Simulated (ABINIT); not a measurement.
# Beyond one shot: Ca2Pb (Fm-3m)

Aim: iterate the self-energy on Ca2Pb (Fm-3m) and follow the gap from cycle to cycle.

Calculated with ABINIT 10.8.3; LDA and many-body steps on it, plane waves.

## Step 1: Set-up

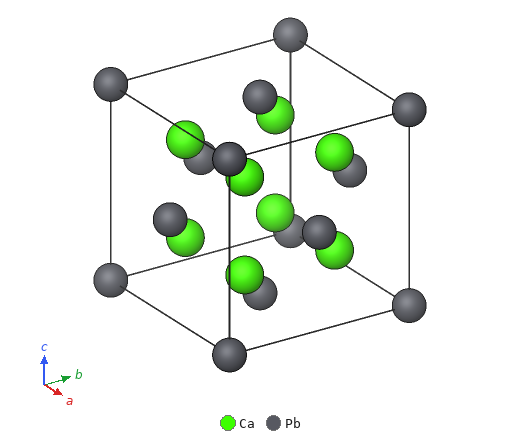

The starting structure, seen from a free direction (calcium green, lead dark grey). This picture shows the conventional cell, with its axes. Some periodic images of atoms are drawn too.

The cell and positions are those that the Materials Project relaxed with its own functionals (PBE, PBE+U or r2SCAN), kept fixed. Spin-orbit coupling is left out unless a step names it.

## Step 2: Empty states on the mesh, 2×2×2 mesh, 97 bands

This step: ABINIT 10.8.3; DFT, LDA, plane waves, norm-conserving pseudopotentials.

The sums over transitions need many empty states on a uniform mesh; this step solves for them.

run.abi reads:

```
acell 3*1.0 Angstrom
rprim 
  0.000000000000 3.801573480000 3.801573480000
  3.801573480000 0.000000000000 3.801573480000
  3.801573480000 3.801573480000 0.000000000000
ntypat 2
znucl 20 82
natom 3
typat 1 1 2
xred 
  0.750000000000 0.750000000000 0.750000000000
  0.250000000000 0.250000000000 0.250000000000
  0.000000000000 0.000000000000 0.000000000000
pp_dirpath "pseudos"
pseudos "Ca.upf, Pb.upf"
ecut 30
ngkpt 2 2 2
nshiftk 1
shiftk 0 0 0
kptopt 1
chksymbreak 0
iscf -2
irdden 1
istwfk *1
nband 97
nbdbuf 8
tolwfr 1e-09
nstep 60
prtvol 0
indata_prefix "in"
outdata_prefix "out"
tmpdata_prefix "tmp"
```

Run with:

```console
> OMP_NUM_THREADS=1 mpirun -n 4 abinit run.abi > log
```

Numbers of over 12 decimals in the logs are rounded to 6 here.

The log of the run:

```text
.Version 10.8.3 of ABINIT. v10.8.2 released Aug 2026.

 Symmetries : space group Fm -3 m (#225); Bravais cF (face-center cubic)
[... echo of the input left out ...]
== DATASET  1 ==================================================================
-   mpi_nproc: 4, omp_nthreads: 1 (-1 if OMP is not activated)
-    --> not optimal distribution: autoparal keyword recommended in input file <--

--- !DatasetInfo
iteration_state: {dtset: 1, }
dimensions: {natom: 3, nkpt: 3, mband: 97, nsppol: 1, nspinor: 1, nspden: 1, mpw: 5817, }
cutoff_energies: {ecut:  30.0, pawecutdg:  -1.0, }
[...]
1.29186    1.35379    1.42684    1.42684    1.42684    1.47258    1.47258    1.47258
   1.55188    1.55188    1.57461    1.57461    1.57461    1.59073    1.65822    1.65823
   1.65831
 prteigrs : prtvol=0 or 1, do not print more k-points.

== END DATASET(S) ==============================================================
================================================================================

 -outvars: echo values of variables after computation  --------
            nband          97
             nkpt           3
          spgroup         225
 [... the other variables as echoed above ...]

 Calculation completed.
```

It took 37 s on 4 MPI ranks of Arm Neoverse N1, shared host; peak memory 0.32 GiB; 2.5 min of CPU time.

This step gave:

```
gap                                                           : 0.6721 eV
k of the valence top                                          : 0.5, 0, 0
k of the conduction bottom                                    : 0.5, 0.5, 0
least direct gap                                              : 0.7222 eV
k points computed                                             : 3
lowest point of the top converged band, above the valence top : 36.33 eV
```

On this mesh the gap is 0.672 eV.

The density comes from a self-consistent run that is not shown.

## Step 3: Screening, 2×2×2 mesh, 89 bands, screening to 106.1 eV

The RPA dielectric matrix is built and inverted for each q.

This step: RPA screening on LDA, plane waves, norm-conserving pseudopotentials.

run.abi, as its differences from that of step 2:

```diff
@@ -21,10 +21,11 @@
 chksymbreak 0
-iscf -2
-irdden 1
 istwfk *1
-nband 97
-nbdbuf 8
-tolwfr 1e-09
-nstep 60
-prtvol 0
+occopt 1
+irdwfk 1
+optdriver 3
+nband 89
+ecuteps 3.9
+inclvkb 2
+awtr 1
+symchi 1
 indata_prefix "in"
```

The log of the run:

```text
.Version 10.8.3 of ABINIT. v10.8.2 released Aug 2026.

 Symmetries : space group Fm -3 m (#225); Bravais cF (face-center cubic)
[... echo of the input left out ...]
== DATASET  1 ==================================================================
-   mpi_nproc: 4, omp_nthreads: 1 (-1 if OMP is not activated)

--- !DatasetInfo
iteration_state: {dtset: 1, }
dimensions: {natom: 3, nkpt: 3, mband: 89, nsppol: 1, nspinor: 1, nspden: 1, mpw: 5817, }
cutoff_energies: {ecut:  30.0, pawecutdg:  -1.0, }
electrons: {nelect:   3.40000000E+01, charge:   0.00000000E+00, occopt:   1.00000000E+00, tsmear:   1.00000000E-02, }

 SCREENING: Calculation of the susceptibility and dielectric matrices

 Based on a program developped by R.W. Godby, V. Olevano, G. Onida, and L. Reining.
 Incorporated in ABINIT by V. Olevano, G.-M. Rignanese, and M. Torrent.
.Using double precision arithmetic ; gwpc =  8

[... cell and pseudopotentials left out ...]
--------------------------------------------------------------------------------

 ==== K-mesh for the wavefunctions ====
 Number of points in the irreducible wedge :     3
[... list of points left out ...]
 Together with 48 symmetry operations and time-reversal symmetry
 yields     8 points in the full Brillouin Zone.

 ==== Q-mesh for the screening function ====
 Number of points in the irreducible wedge :     3
[... list of points left out ...]
 Together with 48 symmetry operations and time-reversal symmetry
 yields     8 points in the full Brillouin Zone.

 setmesh: FFT mesh size selected  =    36x   36x   36
          total number of points  =        46656

 vcoul_init : cutoff-mode = AUXILIARY_FUNCTION
 q-points for optical limit:   1
     1)      0.000010    0.000020    0.000030

- screening: taking advantage of time-reversal symmetry
- Maximum band index for partially occupied states nbvw = 17
- Remaining bands to be divided among processors   nbcw = 72
- Number of bands treated by each node ~18

 Number of electrons calculated from density =   34.0000; Expected =   34.0000
 average of density, n =  0.045852
 r_s =    1.7332
 omega_plasma =   20.6555 [eV]

 calculating chi0 at frequencies [eV] :
  1    0.000000E+00    0.000000E+00
  2    0.000000E+00    2.065555E+01

--------------------------------------------------------------------------------
  q-point number  1        q = ( 0.000000, 0.000000, 0.000000) [r.l.u.]
--------------------------------------------------------------------------------
[... chi0 elements left out ...]
 For q-point:  0.000010 0.000020 0.000030
  dielectric constant =  59.6247
  dielectric constant without local fields =  77.6069

  Average fulfillment of the sum rule on Im[epsilon] for q-point    1 :     57.33  [%]
[... wings left out ...]
  q-point number  2        q = ( 0.500000, 0.000000, 0.000000) [r.l.u.]
--------------------------------------------------------------------------------
[... chi0 elements left out ...]
  Average fulfillment of the sum rule on Im[epsilon] for q-point    2 :     65.74  [%]

 [... 1 further q-points ...]
```

The job ended after 14 s (4 MPI ranks; peak memory 0.77 GiB).

This step gave:

- ε∞ with local fields, on this mesh, along the program's q direction: 59.62
- the same without local fields: 77.61
- plasma frequency: 20.66 eV
- plane waves in the screening matrix: 283

Local fields lower ε∞ by 23 %. On a Γ-centred mesh this coarse the value itself is usually too large, while a short band sum pulls it down.

## Step 4: G0W0

The self-energy is evaluated for the states that the input lists, and the levels follow from it, in one-shot runs by the linearised quasiparticle equation.

This step: G0W0 on LDA, plane waves, norm-conserving pseudopotentials.

run.abi, as its differences from that of step 3:

```diff
@@ -24,8 +24,19 @@
 irdwfk 1
-optdriver 3
+optdriver 4
 nband 89
+gwcalctyp 0
+ecutsigx 30
+symsigma 1
+nkptgw 3
+kptgw 
+  0.5000000000 0.0000000000 0.0000000000
+  0.5000000000 0.5000000000 0.0000000000
+  0.0000000000 0.0000000000 0.0000000000
+bdgw 
+  16 20
+  16 19
+  15 20
 ecuteps 3.9
-inclvkb 2
-awtr 1
-symchi 1
+irdscr 1
+ppmodel 1
 indata_prefix "in"
```

The log of the run:

```text
.Version 10.8.3 of ABINIT. v10.8.2 released Aug 2026.

 Symmetries : space group Fm -3 m (#225); Bravais cF (face-center cubic)
[... echo of the input left out ...]
== DATASET  1 ==================================================================
-   mpi_nproc: 4, omp_nthreads: 1 (-1 if OMP is not activated)

--- !DatasetInfo
iteration_state: {dtset: 1, }
dimensions: {natom: 3, nkpt: 3, mband: 89, nsppol: 1, nspinor: 1, nspden: 1, mpw: 5817, }
cutoff_energies: {ecut:  30.0, pawecutdg:  -1.0, }
electrons: {nelect:   3.40000000E+01, charge:   0.00000000E+00, occopt:   1.00000000E+00, tsmear:   1.00000000E-02, }

 SIGMA: Calculation of the GW corrections

 Based on a program developped by R.W. Godby, V. Olevano, G. Onida, and L. Reining.
 Incorporated in ABINIT by V. Olevano, G.-M. Rignanese, and M. Torrent.
.Using double precision arithmetic ; gwpc =  8

[... cell and pseudopotentials left out ...]
--------------------------------------------------------------------------------

 ==== K-mesh for the wavefunctions ====
 Number of points in the irreducible wedge :     3
[... list of points left out ...]
 Together with 48 symmetry operations and time-reversal symmetry
 yields     8 points in the full Brillouin Zone.

 ==== Q-mesh for screening function ====
 Number of points in the irreducible wedge :     3
[... list of points left out ...]
 Together with 48 symmetry operations and time-reversal symmetry
 yields     8 points in the full Brillouin Zone.

 vcoul_init : cutoff-mode = AUXILIARY_FUNCTION
 q-points for optical limit:   1
     1)      0.000010    0.000020    0.000030
 setmesh: FFT mesh size selected  =    50x   50x   50
          total number of points  =       125000

 Number of electrons calculated from density =   34.0000; Expected =   34.0000
 average of density, n =  0.045852
 r_s =    1.7332
 omega_plasma =   20.6555 [eV]

 === KS Band Gaps ===
  >>>> For spin  1
   Minimum direct gap =   0.7222 [eV], located at k-point      :   0.5000  0.5000  0.0000
   Fundamental gap    =   0.6721 [eV], Top of valence bands at :   0.5000  0.0000  0.0000
                                       Bottom of conduction at :   0.5000  0.5000  0.0000
 SIGMA fundamental parameters:
 PLASMON POLE MODEL  1
 number of plane-waves for SigmaX                 5817
 number of plane-waves for SigmaC and W            283
 number of plane-waves for wavefunctions          5817
 number of bands                                    89
 number of independent spin polarizations            1
 number of spinorial components                      1
 number of k-points in IBZ                           3
 number of q-points in IBZ                           3
 number of symmetry operations                      48
 number of k-points in BZ                            8
 number of q-points in BZ                            8
 number of frequencies for dSigma/dE                 9
 frequency step for dSigma/dE [eV]                0.25
 number of omega for Sigma on real axis              0
 max omega for Sigma on real axis  [eV]           0.00
 zcut for avoiding poles [eV]                     0.10

 EPSILON^-1 parameters (SCR file):
 dimension of the eps^-1 matrix on file            283
 dimension of the eps^-1 matrix used               283
 number of plane-waves for wavefunctions          5817
 number of bands                                    89
 number of q-points in IBZ                           3
 number of frequencies                               2
 number of real frequencies                          1
 number of imag frequencies                          1

 matrix elements of self-energy operator (all in [eV])

 Perturbative Calculation

--- !SelfEnergy_ee
iteration_state: {dtset: 1, }
kpoint     : [   0.500,    0.000,    0.000, ]
spin       : 1
KS_gap     :    2.080
QP_gap     :    2.736
Delta_QP_KS:    0.656
data: !SigmaeeData |
     Band     E0 <VxcDFT>   SigX SigC(E0)      Z dSigC/dE  Sig(E)    E-E0       E
       16   3.272 -10.570 -11.729   1.164   0.780  -0.281 -10.566   0.004   3.276
       17   3.272 -10.570 -11.729   1.164   0.780  -0.281 -10.566   0.004   3.276
       18   5.351  -9.165  -4.494  -3.823   0.778  -0.285  -8.505   0.660   6.012
       19   5.525 -10.666  -5.051  -4.218   0.762  -0.312  -9.601   1.065   6.590
       20   5.525 -10.666  -5.051  -4.218   0.762  -0.312  -9.601   1.065   6.590

--- !SelfEnergy_ee
iteration_state: {dtset: 1, }
kpoint     : [   0.500,    0.500,    0.000, ]
spin       : 1
KS_gap     :    0.722
QP_gap     :    1.500
Delta_QP_KS:    0.778
data: !SigmaeeData |
     Band     E0 <VxcDFT>   SigX SigC(E0)      Z dSigC/dE  Sig(E)    E-E0       E
       16   3.222  -9.967 -11.595   1.328   0.783  -0.277 -10.202  -0.236   2.986
[...]
--- !SelfEnergy_ee
iteration_state: {dtset: 1, }
kpoint     : [   0.000,    0.000,    0.000, ]
spin       : 1
KS_gap     :    1.100
QP_gap     :    1.469
Delta_QP_KS:    0.369
data: !SigmaeeData |
     Band     E0 <VxcDFT>   SigX SigC(E0)      Z dSigC/dE  Sig(E)    E-E0       E
[...]
18   4.156  -8.714  -4.718  -3.387   0.792  -0.262  -8.232   0.482   4.638
       19   5.088 -11.732  -5.682  -4.302   0.758  -0.320 -10.408   1.325   6.413
       20   5.088 -11.732  -5.682  -4.302   0.758  -0.320 -10.408   1.325   6.413

 New Fermi energy :        1.426260E-01 Ha ,    3.881052E+00 eV

 === QP Band Gaps ===
  >>>> For spin  1
   Minimum direct gap =   1.4692 [eV], located at k-point      :   0.0000  0.0000  0.0000
   Fundamental gap    =   1.2101 [eV], Top of valence bands at :   0.5000  0.0000  0.0000
                                       Bottom of conduction at :   0.5000  0.5000  0.0000

== END DATASET(S) ==============================================================
================================================================================

 -outvars: echo values of variables after computation  --------
           etotal      0.0000000000E+00
            nband          89
             nkpt           3
          spgroup         225
 [... the other variables as echoed above ...]

 Calculation completed.
```

It took 15 s on 4 MPI ranks; peak memory 0.85 GiB; 58 s of CPU time.

Numbers from this step:

* G0W0 gap on the points computed: 1.21 eV
* starting gap on the mesh: 0.6721 eV
* k of the valence top: 0.5, 0, 0
* k of the conduction bottom: 0.5, 0.5, 0
* Z at the valence top: 0.78
* Z at the conduction bottom: 0.786
* least direct G0W0 gap on the computed points: 1.469 eV

The gap on the mesh goes from 0.67 eV to 1.21 eV, a correction of +0.54 eV.

## Step 5: evGW0, cycle 1

This step: evGW0 on LDA, plane waves, norm-conserving pseudopotentials.

run.abi, as its differences from that of step 4:

```diff
@@ -26,3 +26,3 @@
 nband 89
-gwcalctyp 0
+gwcalctyp 10
 ecutsigx 30
@@ -31,9 +31,9 @@
 kptgw 
+  0.0000000000 0.0000000000 0.0000000000
   0.5000000000 0.0000000000 0.0000000000
   0.5000000000 0.5000000000 0.0000000000
-  0.0000000000 0.0000000000 0.0000000000
 bdgw 
-  16 20
-  16 19
-  15 20
+  14 26
+  14 26
+  14 26
 ecuteps 3.9
```

The log of the run:

```text
.Version 10.8.3 of ABINIT. v10.8.2 released Aug 2026.

 Symmetries : space group Fm -3 m (#225); Bravais cF (face-center cubic)
[... echo of the input left out ...]
== DATASET  1 ==================================================================
-   mpi_nproc: 4, omp_nthreads: 1 (-1 if OMP is not activated)

--- !DatasetInfo
iteration_state: {dtset: 1, }
dimensions: {natom: 3, nkpt: 3, mband: 89, nsppol: 1, nspinor: 1, nspden: 1, mpw: 5817, }
cutoff_energies: {ecut:  30.0, pawecutdg:  -1.0, }
electrons: {nelect:   3.40000000E+01, charge:   0.00000000E+00, occopt:   1.00000000E+00, tsmear:   1.00000000E-02, }

 SIGMA: Calculation of the GW corrections

 Based on a program developped by R.W. Godby, V. Olevano, G. Onida, and L. Reining.
 Incorporated in ABINIT by V. Olevano, G.-M. Rignanese, and M. Torrent.
.Using double precision arithmetic ; gwpc =  8

[... cell and pseudopotentials left out ...]
--------------------------------------------------------------------------------

 ==== K-mesh for the wavefunctions ====
 Number of points in the irreducible wedge :     3
[... list of points left out ...]
 Together with 48 symmetry operations and time-reversal symmetry
 yields     8 points in the full Brillouin Zone.

 ==== Q-mesh for screening function ====
 Number of points in the irreducible wedge :     3
[... list of points left out ...]
 Together with 48 symmetry operations and time-reversal symmetry
 yields     8 points in the full Brillouin Zone.

 vcoul_init : cutoff-mode = AUXILIARY_FUNCTION
 q-points for optical limit:   1
     1)      0.000010    0.000020    0.000030
 setmesh: FFT mesh size selected  =    50x   50x   50
          total number of points  =       125000

 Number of electrons calculated from density =   34.0000; Expected =   34.0000
[...]
--- !SelfEnergy_ee
iteration_state: {dtset: 1, }
kpoint     : [   0.500,    0.000,    0.000, ]
spin       : 1
KS_gap     :    2.080
QP_gap     :    2.736
Delta_QP_KS:    0.656
data: !SigmaeeData |
     Band     E_DFT   <VxcDFT>   E(N-1)  <Hhartree>   SigX  SigC[E(N-1)]    Z     dSigC/dE  Sig[E(N)]  DeltaE  E(N)_pert E(N)_diago
[...]
--- !SelfEnergy_ee
iteration_state: {dtset: 1, }
kpoint     : [   0.500,    0.500,    0.000, ]
spin       : 1
KS_gap     :    0.722
QP_gap     :    1.500
Delta_QP_KS:    0.778
data: !SigmaeeData |
     Band     E_DFT   <VxcDFT>   E(N-1)  <Hhartree>   SigX  SigC[E(N-1)]    Z     dSigC/dE  Sig[E(N)]  DeltaE  E(N)_pert E(N)_diago
[...]
25     7.855   -15.694     7.855    23.548    -7.857    -5.166     0.716    -0.398   -13.783     1.911     9.765    10.525
       26     8.388   -15.779     8.388    24.168    -7.852    -5.331     0.676    -0.480   -14.025     1.754    10.143    10.985

 New Fermi energy :        1.453565E-01 Ha ,    3.955351E+00 eV

 === QP Band Gaps ===
  >>>> For spin  1
   Minimum direct gap =   1.5634 [eV], located at k-point      :   0.0000  0.0000  0.0000
   Fundamental gap    =   1.3564 [eV], Top of valence bands at :   0.5000  0.0000  0.0000
                                       Bottom of conduction at :   0.5000  0.5000  0.0000

 writing QP data on file : out_QPS

 Convergence of QP corrections
 >>>>> For spin  1 <<<<<
.  kptgw no:  1; Maximum DeltaE = (   0.000   0.000) for band index:  8
.  kptgw no:  2; Maximum DeltaE = (   0.800  -0.001) for band index: 13
.  kptgw no:  3; Maximum DeltaE = (   1.628  -0.000) for band index: 12

== END DATASET(S) ==============================================================
================================================================================

 -outvars: echo values of variables after computation  --------
           etotal      0.0000000000E+00
            nband          89
             nkpt           3
          spgroup         225
 [... the other variables as echoed above ...]

 Calculation completed.
```

Elapsed: 32 s, on 4 MPI ranks; peak memory 1.1 GiB; 2.1 min of CPU time.

This step gave:

| Property | Result |
| --- | --- |
| quasiparticle gap on the points computed | 1.357 eV |
| gap of the density functional on the mesh | 0.6721 eV |
| k of the valence top | 0.5, 0, 0 |
| k of the conduction bottom | 0.5, 0.5, 0 |
| Z at the valence top | 0.78 |
| Z at the conduction bottom | 0.786 |
| least direct quasiparticle gap on the computed points | 1.564 eV |

Against G0W0 in ABINIT (2×2×2 mesh, 89 bands, screening to 106.1 eV, Godby-Needs plasmon pole), the gap moves by +0.147 eV. This first cycle still uses the starting levels; it takes the full correction, at all points of the mesh, and its linearised value is 1.210 eV.

## Step 6: evGW0, cycle 2

The corrected levels of the last cycle go back in.

run.abi, as its differences from that of step 5:

```diff
@@ -41,2 +41,3 @@
 ppmodel 1
+irdqps 1
 indata_prefix "in"
```

The log of the run:

```text
.Version 10.8.3 of ABINIT. v10.8.2 released Aug 2026.

 Symmetries : space group Fm -3 m (#225); Bravais cF (face-center cubic)
[... echo of the input left out ...]
== DATASET  1 ==================================================================
-   mpi_nproc: 4, omp_nthreads: 1 (-1 if OMP is not activated)

--- !DatasetInfo
iteration_state: {dtset: 1, }
dimensions: {natom: 3, nkpt: 3, mband: 89, nsppol: 1, nspinor: 1, nspden: 1, mpw: 5817, }
cutoff_energies: {ecut:  30.0, pawecutdg:  -1.0, }
[...]
Convergence of QP corrections
 >>>>> For spin  1 <<<<<
.  kptgw no:  1; Maximum DeltaE = (   0.000   0.000) for band index: 11
.  kptgw no:  2; Maximum DeltaE = (  -0.212   0.001) for band index: 13
.  kptgw no:  3; Maximum DeltaE = (  -0.253   0.015) for band index: 13

== END DATASET(S) ==============================================================
================================================================================

 -outvars: echo values of variables after computation  --------
           etotal      0.0000000000E+00
            nband          89
             nkpt           3
          spgroup         225
 [... the other variables as echoed above ...]

 Calculation completed.
```

The job ended after 32 s (4 MPI ranks; peak memory 1.1 GiB).

Numbers from this step:

```
quasiparticle gap on the points computed              : 1.296 eV
gap of the density functional on the mesh             : 0.6721 eV
k of the valence top                                  : 0.5, 0, 0
k of the conduction bottom                            : 0.5, 0.5, 0
least direct quasiparticle gap on the computed points : 1.476 eV
```

Against the cycle before, the gap moves by −0.061 eV.

(Part 1 of 2 ends here.)

[Paths, hosts, dates, memory and timing lines, banners, echoed tables and standing remarks are left out of the program output.]

[Logs are printed without paths, hosts, clocks, repeated set-up lines and the standing remarks that a program may print on its own settings, such as how far it seeks lower states.]

[Runs of the session that timed out or met a known fault of the program may be left out.]

[Hosts, paths, dates, database ids (printed as entryN), source tags and the programs' standing remarks are cut or masked in the printed files.]

[G0W0 gaps are taken among the corrected bands and points alone; a level outside them can change the order at an edge.]

[Where the unnamed code stands beside ABINIT at settings called matched, ABINIT's density can come from a denser mesh and the files from another edition; pairs whose starting gaps differed by over 0.03 eV were left out, so agreement reads better than it is.]
